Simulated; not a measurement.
## V_C (−2) in a 64-atom cell of SiC (F-43m)

How does the lattice of SiC (F-43m) respond to V_C at charge −2, and which states lie at the filling edge? The model is a cell of 64 host atoms with 1 C taken out.

Main program and level: unnamed code; plane-wave PAW DFT, r2SCAN; relaxation and single points of a defect supercell at fixed charge in a uniform background.

## (1) The structure

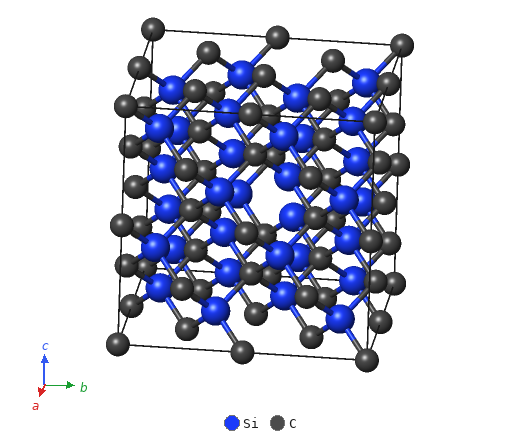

The cell as given, slightly off an axis (silicon blue, carbon dark grey). Bonds to atoms that aren't drawn are left out. Some periodic images of atoms are drawn too.

The cell holds 63 atoms: 32 Si and 31 C. Cell: a = 8.713 Å, b = 8.713 Å, c = 8.713 Å, α = 90.0°, β = 90.0°, γ = 90.0°. It derives from SiC (space group F-43m). Nearest the centre at fractional (0.375, 0.375, 0.375): Si11 at 1.89 Å, Si18 at 1.89 Å, Si56 at 1.89 Å, Si33 at 1.89 Å, C30 at 3.08 Å, C22 at 3.08 Å, C14 at 3.08 Å, C13 at 3.08 Å. The cell carries charge −2.

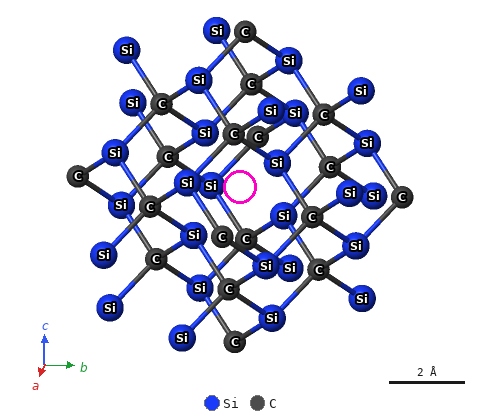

The atoms within 5 Å of the centre. A ring marks the centre wherever it is empty.

Screening for the image-charge correction: ε∞ = 7.06, ε0 = 10.43, computed on the host (DFPT, PBEsol, on the r2SCAN cell), and a cell off the functional's own equilibrium shifts the ionic part.

The cell's shortest repeat is 8.7 Å.

## (2) Relaxing the atoms, r2SCAN

Random displacements of about 0.05 Å break the site symmetry at the start, so that the relaxation can reach a distorted minimum if there is one. Forces are taken at one point at (¼, ¼, ¼). The cell holds 2 electrons more than the neutral one, with a uniform background that keeps it neutral on the whole.

File qm2.relax/input.yaml:

```yaml
crystal:
  lattice:
    - [8.71318497, 0.0, 0.0]
    - [0.0, 0.0, -8.71318497]
    - [0.0, 8.71318497, 0.0]
  atoms:
    - { symbol: Si, position: [0.0, 0.0, 0.0] }
    - { symbol: Si, position: [0.0, 0.25, 0.25] }
    - { symbol: Si, position: [0.25, 0.0, 0.25] }
    - { symbol: Si, position: [0.25, 0.25, 0.0] }
    - { symbol: C, position: [0.125, 0.125, 0.375] }
    - { symbol: C, position: [0.125, 0.375, 0.125] }
    - { symbol: C, position: [0.375, 0.125, 0.125] }
    - { symbol: Si, position: [0.0, 0.0, 0.5] }
    - { symbol: Si, position: [0.0, 0.25, 0.75] }
    - { symbol: Si, position: [0.25, 0.0, 0.75] }
    - { symbol: Si, position: [0.25, 0.25, 0.5] }
    - { symbol: C, position: [0.125, 0.125, 0.875] }
    - { symbol: C, position: [0.125, 0.375, 0.625] }
    - { symbol: C, position: [0.375, 0.125, 0.625] }
    - { symbol: C, position: [0.375, 0.375, 0.875] }
    - { symbol: Si, position: [0.0, 0.5, 0.0] }
    - { symbol: Si, position: [0.0, 0.75, 0.25] }
    - { symbol: Si, position: [0.25, 0.5, 0.25] }
    - { symbol: Si, position: [0.25, 0.75, 0.0] }
    - { symbol: C, position: [0.125, 0.625, 0.375] }
    - { symbol: C, position: [0.125, 0.875, 0.125] }
    - { symbol: C, position: [0.375, 0.625, 0.125] }
    - { symbol: C, position: [0.375, 0.875, 0.375] }
    - { symbol: Si, position: [0.0, 0.5, 0.5] }
    - { symbol: Si, position: [0.0, 0.75, 0.75] }
    - { symbol: Si, position: [0.25, 0.5, 0.75] }
    - { symbol: Si, position: [0.25, 0.75, 0.5] }
    - { symbol: C, position: [0.125, 0.625, 0.875] }
    - { symbol: C, position: [0.125, 0.875, 0.625] }
    - { symbol: C, position: [0.375, 0.625, 0.625] }
    - { symbol: C, position: [0.375, 0.875, 0.875] }
    - { symbol: Si, position: [0.5, 0.0, 0.0] }
    - { symbol: Si, position: [0.5, 0.25, 0.25] }
    - { symbol: Si, position: [0.75, 0.0, 0.25] }
    - { symbol: Si, position: [0.75, 0.25, 0.0] }
    - { symbol: C, position: [0.625, 0.125, 0.375] }
    - { symbol: C, position: [0.625, 0.375, 0.125] }
    - { symbol: C, position: [0.875, 0.125, 0.125] }
    - { symbol: C, position: [0.875, 0.375, 0.375] }
    - { symbol: Si, position: [0.5, 0.0, 0.5] }
    - { symbol: Si, position: [0.5, 0.25, 0.75] }
    - { symbol: Si, position: [0.75, 0.0, 0.75] }
    - { symbol: Si, position: [0.75, 0.25, 0.5] }
    - { symbol: C, position: [0.625, 0.125, 0.875] }
    - { symbol: C, position: [0.625, 0.375, 0.625] }
    - { symbol: C, position: [0.875, 0.125, 0.625] }
    - { symbol: C, position: [0.875, 0.375, 0.875] }
    - { symbol: Si, position: [0.5, 0.5, 0.0] }
    - { symbol: Si, position: [0.5, 0.75, 0.25] }
    - { symbol: Si, position: [0.75, 0.5, 0.25] }
    - { symbol: Si, position: [0.75, 0.75, 0.0] }
    - { symbol: C, position: [0.625, 0.625, 0.375] }
    - { symbol: C, position: [0.625, 0.875, 0.125] }
    - { symbol: C, position: [0.875, 0.625, 0.125] }
    - { symbol: C, position: [0.875, 0.875, 0.375] }
    - { symbol: Si, position: [0.5, 0.5, 0.5] }
    - { symbol: Si, position: [0.5, 0.75, 0.75] }
    - { symbol: Si, position: [0.75, 0.5, 0.75] }
    - { symbol: Si, position: [0.75, 0.75, 0.5] }
    - { symbol: C, position: [0.625, 0.625, 0.875] }
    - { symbol: C, position: [0.625, 0.875, 0.625] }
    - { symbol: C, position: [0.875, 0.625, 0.625] }
    - { symbol: C, position: [0.875, 0.875, 0.875] }
  host:
    repeats: [2, 2, 2]
    atoms:
      - { symbol: Si, position: [0.0, 0.0, 0.0] }
      - { symbol: Si, position: [0.0, 0.5, 0.5] }
      # ... 6 more atoms of the perfect host
total_charge: -2
basis:
  ecutwfc: 500
  xc_grid: 2
hamiltonian:
  xc: r2scan
  pseudopotentials: { kind: paw, paw: { folder: soft_1 } }
kpoints:
  mp_grid: { grid: [1, 1, 1], shift: [0.25, 0.25, 0.25] }
scf:
  occupations: { method: fixed }
  max_iter: 80
output:
  forces: true
  charged_corrections:
    epsilon: 7.06
    static_epsilon: 10.43
    defect_position: [0.375, 0.375, 0.375]
relax:
  f_tol: 0.02
  max_steps: 80
  random_displacement: { amplitude: 0.05, seed: 3978 }
checkpoint:
  write: "../qm2.relax.run"
  compress: false
  write_wavefunctions: true
  write_every: 100000
```

Started as:

```console
> dft run input.yaml --threads 4 --pin off --max-ram 7536MiB --backend cpu --events-out ev --progress --plain --runs-dir out
```

Numbers of over 12 decimals in the logs are rounded to 6 here.

Output:

```text
[... repeated set-up lines and file paths are left out, and long positions are rounded to six places ...]
Engine: dft, aarch64-unknown-linux-gnu
Pseudopotentials: kind: paw
Pseudopotential: Si, paw, valence charge 4, recommended cutoff 500 eV (meta_gga), soft_1/Si.paw
Pseudopotential: C, paw, valence charge 4, recommended cutoff 500 eV (meta_gga), soft_1/C.paw
Functional definition: r2SCAN
  parameter k0 = 0.174
  parameter k1 = 0.065
  parameter a1 = 4.9479
  exchange = r2scan_x(k0 = k0, k1 = k1, a1 = a1)
  correlation = r2scan_c
Crystal: 63 atoms, lattice volume = 661.501 Å³
Basis set: ecut = 500 eV, 16831 PW (Γ), exchange–correlation on 128×128×128 points (8 copies of the dense FFT grid, shifted against one another)
Bands: 190, of which v1, the nominal top of the filled ones, is band 127 counted from 1 (126 counted from 0)
Symmetry: 1 space group operations
k-points: 1
Non-local potential: Si, projectors of the file, l = 0: 2, l = 1: 2, l = 2: 1
Non-local potential: C, projectors of the file, l = 0: 2, l = 1: 2, l = 2: 1
PAW form: soft (Blöchl's): semilocal exchange-correlation on the pseudo side does not see the compensation charge
PAW frozen core: Si, regenerated for the run's functional (the file was generated under x = pbe(κ = 0.804, μ = 0.219515), c = pbe(β = 0.066725))
PAW frozen core: C, regenerated for the run's functional (the file was generated under x = pbe(κ = 0.804, μ = 0.219515), c = pbe(β = 0.066725))
PAW one-centre angular grid: Si, 302 points (default); XC on 160 Gauss nodes
PAW one-centre angular grid: C, 302 points (default); XC on 219 of its mesh's 2255 points in the sphere
Initial density: superposition of atomic densities (chi_scale 0.1, normalization cell, long waves kept (reshape's long-wave potential 0.09 eV rms))
Initial wavefunctions: pseudopotential atomic-orbital guess
Functional: x = r2scan, c = r2scan; τ floored in thin density (d = 2e-4 eV/Å³)
SCF iter   1: F=—  HF=-28271.267441 eV  |F-HF|=—  |Δ(HF+E_count)|=         —  Δρ=1.27e-1  dr2=1.32e2  dr2_τ=1.58e1  ethr=3.10e-3  ⟨swp⟩=5.0  Hψ=661  notcnv=0  defer=59
preconditioner: auto → Resta (q_TF=auto, 2.326 Å⁻¹)  ε∞=3.9  [insulator: Δε(μ)=0.240 eV  Ē_g=13.427 eV  n_scr=146 (ndim 8)  ℏωp=23.0 eV  f_vac=0.000  ε∞_Penn≈3.9]
SCF iter   2: F=—  HF=-28239.575722 eV  |F-HF|=—  |Δ(HF+E_count)|=    3.17e1  Δρ=4.72e-2  dr2=1.37e1  dr2_τ=1.49e0  ethr=3.10e-3  ⟨swp⟩=4.0  Hψ=440  notcnv=0  defer=59
SCF iter   3: F=—  HF=-28240.434721 eV  |F-HF|=—  |Δ(HF+E_count)|=   8.59e-1  Δρ=1.93e-2  dr2=2.64e0  dr2_τ=5.56e-2  ethr=3.10e-3  ⟨swp⟩=3.0  Hψ=304  notcnv=0  defer=59
SCF iter   4: F=—  HF=-28240.795364 eV  |F-HF|=—  |Δ(HF+E_count)|=   3.61e-1  Δρ=9.85e-3  dr2=2.73e0  dr2_τ=2.61e-2  ethr=1.04e-3  ⟨swp⟩=3.0  Hψ=206  notcnv=0  defer=59
SCF iter   5: F=—  HF=-28240.612292 eV  |F-HF|=—  |Δ(HF+E_count)|=   1.83e-1  Δρ=2.39e-3  dr2=8.91e-2  dr2_τ=1.41e-3  ethr=1.04e-3  ⟨swp⟩=3.0  Hψ=209  notcnv=0  defer=61
SCF iter   6: F=—  HF=-28240.600214 eV  |F-HF|=—  |Δ(HF+E_count)|=   1.21e-2  Δρ=1.27e-3  dr2=2.01e-2  dr2_τ=2.59e-4  ethr=3.51e-5  ⟨swp⟩=3.0  Hψ=208  notcnv=0  defer=61
SCF iter   7: F=—  HF=-28240.600162 eV  |F-HF|=—  |Δ(HF+E_count)|=   5.20e-5  Δρ=1.18e-3  dr2=2.16e-2  dr2_τ=2.45e-4  ethr=7.93e-6  ⟨swp⟩=4.0  Hψ=260  notcnv=0  defer=61
SCF iter   8: F=—  HF=-28240.598724 eV  |F-HF|=—  |Δ(HF+E_count)|=   1.44e-3  Δρ=5.33e-4  dr2=4.65e-3  dr2_τ=7.47e-5  ethr=7.93e-6  ⟨swp⟩=4.0  Hψ=227  notcnv=0  defer=61
SCF iter   9: F=—  HF=-28240.598886 eV  |F-HF|=—  |Δ(HF+E_count)|=   1.62e-4  Δρ=1.09e-4  dr2=1.25e-4  dr2_τ=1.95e-6  ethr=1.83e-6  ⟨swp⟩=1.0  Hψ=190  notcnv=0  defer=61
SCF iter  10: F=—  HF=-28240.598899 eV  |F-HF|=—  |Δ(HF+E_count)|=   1.34e-5  Δρ=4.29e-5  dr2=2.28e-5  dr2_τ=7.34e-7  ethr=4.93e-8  ⟨swp⟩=2.0  Hψ=250  notcnv=0  defer=61
SCF iter  11: F=-28240.598898 eV  HF=-28240.598899 eV  |F-HF|=1.87e-7  |Δ(HF+E_count)|=   6.86e-7  Δρ=8.81e-6  dr2=6.28e-7  dr2_τ=3.47e-8  ethr=3.94e-9  ⟨swp⟩=4.0  Hψ=568  notcnv=0
SCF 1 converged in 11 iterations: F = -28240.598898 eV  dr2 = 6.28e-7
  greatest PAW one-centre occupation: 0.668 electrons in one spin orbital (limit 2), on the C atom at site 46 (counted from 0), in its partial waves of l = 0
relax step   1: F+E_penalty+E_count = -28240.59889837 eV  Δ(F+E_penalty+E_count) = +0.000e0 eV  max|allowed force component| = 2.339e0 eV/Å  Δτ_max = 0.0000 Å  (11 SCF iters, dr2 threshold 1.00e-5 eV, accepted)
[... the SCF cycles and remarks between the steps are left out from here to the last step ...]
relax step   2: F+E_penalty+E_count = -28242.23729975 eV  Δ(F+E_penalty+E_count) = -1.638e0 eV  max|allowed force component| = 1.144e0 eV/Å  Δτ_max = 0.1096 Å  (6 SCF iters, dr2 threshold 1.00e-4 eV, accepted)
relax step   3: F+E_penalty+E_count = -28243.06186562 eV  Δ(F+E_penalty+E_count) = -8.246e-1 eV  max|allowed force component| = 3.663e-1 eV/Å  Δτ_max = 0.1421 Å  (6 SCF iters, dr2 threshold 8.18e-5 eV, accepted)
relax step   4: F+E_penalty+E_count = -28243.16496072 eV  Δ(F+E_penalty+E_count) = -1.031e-1 eV  max|allowed force component| = 3.888e-1 eV/Å  Δτ_max = 0.0420 Å  (5 SCF iters, dr2 threshold 1.37e-5 eV, accepted)
relax step   5: F+E_penalty+E_count = -28243.22816269 eV  Δ(F+E_penalty+E_count) = -6.320e-2 eV  max|allowed force component| = 3.877e-1 eV/Å  Δτ_max = 0.0684 Å  (5 SCF iters, dr2 threshold 1.55e-5 eV, accepted)
relax step   6: F+E_penalty+E_count = -28243.27623694 eV  Δ(F+E_penalty+E_count) = -4.807e-2 eV  max|allowed force component| = 8.994e-1 eV/Å  Δτ_max = 0.1571 Å  (6 SCF iters, dr2 threshold 1.00e-4 eV, accepted)
relax step   7: F+E_penalty+E_count = -28243.36644922 eV  Δ(F+E_penalty+E_count) = -9.021e-2 eV  max|allowed force component| = 5.611e-1 eV/Å  Δτ_max = 0.0404 Å  (4 SCF iters, dr2 threshold 1.00e-4 eV, accepted)
relax step   8: F+E_penalty+E_count = -28243.47666242 eV  Δ(F+E_penalty+E_count) = -1.102e-1 eV  max|allowed force component| = 2.847e-1 eV/Å  Δτ_max = 0.2000 Å  (6 SCF iters, dr2 threshold 1.00e-4 eV, accepted)
relax step   9: F+E_penalty+E_count = -28243.49083993 eV  Δ(F+E_penalty+E_count) = -1.418e-2 eV  max|allowed force component| = 1.540e-1 eV/Å  Δτ_max = 0.0258 Å  (4 SCF iters, dr2 threshold 2.09e-5 eV, accepted)
relax step  10: F+E_penalty+E_count = -28243.49562776 eV  Δ(F+E_penalty+E_count) = -4.788e-3 eV  max|allowed force component| = 3.264e-2 eV/Å  Δτ_max = 0.0229 Å  (4 SCF iters, dr2 threshold 6.11e-6 eV, accepted)
relax step  11: F+E_penalty+E_count = -28243.49593738 eV  Δ(F+E_penalty+E_count) = -3.096e-4 eV  max|allowed force component| = 2.146e-2 eV/Å  Δτ_max = 0.0050 Å  (5 SCF iters, accepted)
relax step  12: F+E_penalty+E_count = -28243.49469087 eV  Δ(F+E_penalty+E_count) = +1.247e-3 eV  max|allowed force component| = 9.365e-2 eV/Å  Δτ_max = 0.0134 Å  (5 SCF iters, rejected (line search))
SCF iter   1: F=—  HF=-28243.495676 eV  |F-HF|=—  |Δ(HF+E_count)|=         —  Δρ=4.17e-4  dr2=1.23e-3  dr2_τ=4.59e-4  ethr=4.76e-6  ⟨swp⟩=5.0  Hψ=371  notcnv=0  defer=61
SCF iter   2: F=—  HF=-28243.495699 eV  |F-HF|=—  |Δ(HF+E_count)|=   2.22e-5  Δρ=2.19e-4  dr2=2.79e-4  dr2_τ=2.82e-6  ethr=4.82e-7  ⟨swp⟩=3.0  Hψ=298  notcnv=0  defer=61
SCF iter   3: F=—  HF=-28243.495670 eV  |F-HF|=—  |Δ(HF+E_count)|=   2.86e-5  Δρ=4.28e-5  dr2=9.86e-6  dr2_τ=1.14e-6  ethr=1.10e-7  ⟨swp⟩=2.0  Hψ=227  notcnv=0  defer=61
SCF iter   4: F=—  HF=-28243.496037 eV  |F-HF|=—  |Δ(HF+E_count)|=   3.67e-4  Δρ=9.14e-6  dr2=4.56e-7  dr2_τ=2.77e-8  ethr=3.88e-9  ⟨swp⟩=2.0  Hψ=239  notcnv=0  defer=60
SCF iter   5: F=-28243.496038 eV  HF=-28243.496038 eV  |F-HF|=1.59e-8  |Δ(HF+E_count)|=   2.72e-7  Δρ=2.57e-6  dr2=5.01e-8  dr2_τ=5.58e-9  ethr=3.94e-11  ⟨swp⟩=5.0  Hψ=671  notcnv=0
SCF 13 converged in 5 iterations: F = -28243.496038 eV  dr2 = 5.01e-8
relax step  13: F+E_penalty+E_count = -28243.49603750 eV  Δ(F+E_penalty+E_count) = -1.001e-4 eV  max|allowed force component| = 5.418e-3 eV/Å  Δτ_max = 0.0028 Å  (5 SCF iters, accepted)
NSCF: frozen V_eff on 1 k-points
the band table was solved once a step of the walk had ended and its energy, with any forces and stress, was formed, with the checks that follow a solve (1083 applications of the Hamiltonian). They found nothing against the state; [...]
iter 1 solved again at ethr=1.97e-11 eV; its pass at ethr=3.10e-3 eV (dr2=5.00e-8 eV) is discarded
SCF iter   1: F=—  HF=-28243.496038 eV  |F-HF|=—  |Δ(HF+E_count)|=         —  Δρ=2.57e-6  dr2=5.01e-8  dr2_τ=5.58e-9  ethr=1.97e-11  ⟨swp⟩=1.0  Hψ=529  notcnv=0
SCF iter   2: F=-28243.496038 eV  HF=-28243.496038 eV  |F-HF|=4.65e-9  |Δ(HF+E_count)|=  5.35e-10  Δρ=1.13e-6  dr2=6.94e-9  dr2_τ=5.36e-10  ethr=1.97e-11  ⟨swp⟩=4.0  Hψ=464  notcnv=0
SCF 14 converged in 2 iterations: F = -28243.496038 eV  dr2 = 6.94e-9
NSCF: frozen V_eff on 1 k-points
the band table was solved once a step of the walk had ended and its energy, with any forces and stress, was formed, with the checks that follow a solve (690 applications of the Hamiltonian). They found nothing against the state; [...]
SCF converged after 2 iterations
Free energy (F): -28243.496038 eV
Harris-Foulkes:  -28243.496038 eV  (|F-HF|=4.65e-9)
Internal energy: -28243.496038 eV  (E = F + TS)
E sigma→0 (E₀):  -28243.496038 eV
Fermi energy:    10.743988 eV
--- Per-component energies (eV) ---
  E_band       = 801.988128
  E_kinetic    = 4214.137812
  E_local      = -3023.154407  (includes V_loc(G=0)·N_el)
  E_nonlocal   = 1391.676189
  E_hartree    = 1034.200563
  E_xc         = -3215.754199
  E_vxc        = -3729.562240  (∫ρ·V_xc dr)
  E_paw        = -19736.713811  (= ΣΔE_a)
  E_vpaw       = -293.041142  (= ΣTr[D̂ρ^β])
  E_aug_tail   = 0.000468  (compensation charges beyond the density's cutoff)
  E_vtau       = 173.530185  (kinetic-family band-sum trace: ∫τ·v_τ [+ j·A + Jᵃ·Aᵃ] dr)
  E_ewald      = -8904.674803
  E_core_change = -3.213850  (= ΣΔE_core)
  E_smearing   = -0.000000  (= −TS)
  E_closure    = -0.000000  (closes the sum)
  E_deformation_potential = -35.786614  (in the stress; not in F)
  Σ components = -28243.496038   (vs F -28243.496038, Δ=0.00e0)
--- Forces (eV/Å), atoms counted from 1 ---
  atom   1  Si     0.00098701     0.00062979     0.00006616
  atom   2  Si     0.00069592     0.00103887    -0.00012949
  [... 2 atoms left out ...]
  atom   5  C     -0.00088947     0.00028310     0.00125858
  atom   6  C     -0.00461920    -0.00533635     0.00086502
  [... 4 atoms left out ...]
  atom  11  Si     0.00062954     0.00280103     0.00263864
  [... 1 atom left out ...]
  atom  13  C      0.00071297    -0.00132769     0.00085544
  atom  14  C     -0.00006096     0.00055069     0.00074131
  [... 3 atoms left out ...]
  atom  18  Si    -0.00002651     0.00148091    -0.00216431
  [... 3 atoms left out ...]
  atom  22  C     -0.00018843    -0.00194844    -0.00324422
  [... 7 atoms left out ...]
  atom  30  C     -0.00047521    -0.00162781     0.00070007
  [... 2 atoms left out ...]
  atom  33  Si     0.00263358     0.00123610     0.00048002
  [... 22 atoms left out ...]
  atom  56  Si     0.00376507     0.00163025     0.00095353
  [... 7 atoms left out ...]
  max |Σ_I F_I| component: 5.11e-3 eV/Å
--- Charged-cell corrections in eV (Makov–Payne, q = -2.000 e, ε = 10.430) ---
  F (periodic)     = -28243.496038  (uncorrected; the corrections below are reported, never added to it)
  E_corr1          = +0.899136  (monopole, q²α_M/2εL)
  F Makov-Payne    = -28242.596901  (F + E_corr1; no measured alignment; for a localised charge, not one spread in a band: unchecked)
  no potential alignment in this run, which stands beside a crystal: run the host's input off dft write-host-input, and read the two finished runs by dft place-levels (neither reads a slab, a wire or a sheet, whose cell leaves a vacuum)
--- Band table (eV) ---
  k-point 0: bands = ["-6.6278", "-5.8472", "-5.8019", "-5.7274", [... 182 left out ...] "17.8140", "17.8470", "17.9297", "17.9413"]
--- Relaxed structure (13 steps of the walk, 12 accepted, 0 SCFs on fresh bases) ---
  F+E_penalty+E_count = -28243.49603750 eV   max|allowed force component| = 5.418e-3 eV/Å
  atoms:
    - { symbol: Si, position: [0.001514, -0.001717, 0.000129] }
    - { symbol: Si, position: [0.001828, 0.249151, 0.248200] }
    [... 2 atoms left out ...]
    - { symbol: C, position: [0.119796, 0.118662, 0.373380] }
    - { symbol: C, position: [0.129429, 0.370327, 0.128038] }
    [... 4 atoms left out ...]
    - { symbol: Si, position: [0.237321, 0.261619, 0.488478] }
    [... 1 atom left out ...]
    - { symbol: C, position: [0.119974, 0.375496, 0.630642] }
    - { symbol: C, position: [0.371997, 0.131185, 0.618360] }
    [... 3 atoms left out ...]
    - { symbol: Si, position: [0.290022, 0.453093, 0.288616] }
    [... 3 atoms left out ...]
    - { symbol: C, position: [0.380986, 0.619976, 0.128792] }
    [... 7 atoms left out ...]
    - { symbol: C, position: [0.374807, 0.629695, 0.629317] }
    [... 2 atoms left out ...]
    - { symbol: Si, position: [0.489871, 0.261597, 0.235925] }
    [... 22 atoms left out ...]
    - { symbol: Si, position: [0.492649, 0.508115, 0.491281] }
    [... 7 atoms left out ...]
```

It took 1.8 min on 4 threads of Arm Neoverse V1, shared host; peak memory 1.3 GiB; 6.8 min of CPU time.

[end of part 1 of 2]

[Logs are printed without paths, hosts, clocks, repeated set-up lines and the standing remarks that a program may print on its own settings, such as how far it seeks lower states.]

[Hosts, paths, dates, database ids (printed as entryN), source tags and the programs' standing remarks are cut or masked in the printed files.]

[A defect's name tells the site on which it was built; relaxed atoms can leave that site.]

[For some hosts the program warned that the k-mesh of the response run may be too coarse for force constants and the static dielectric constant; such warnings are not shown here.]
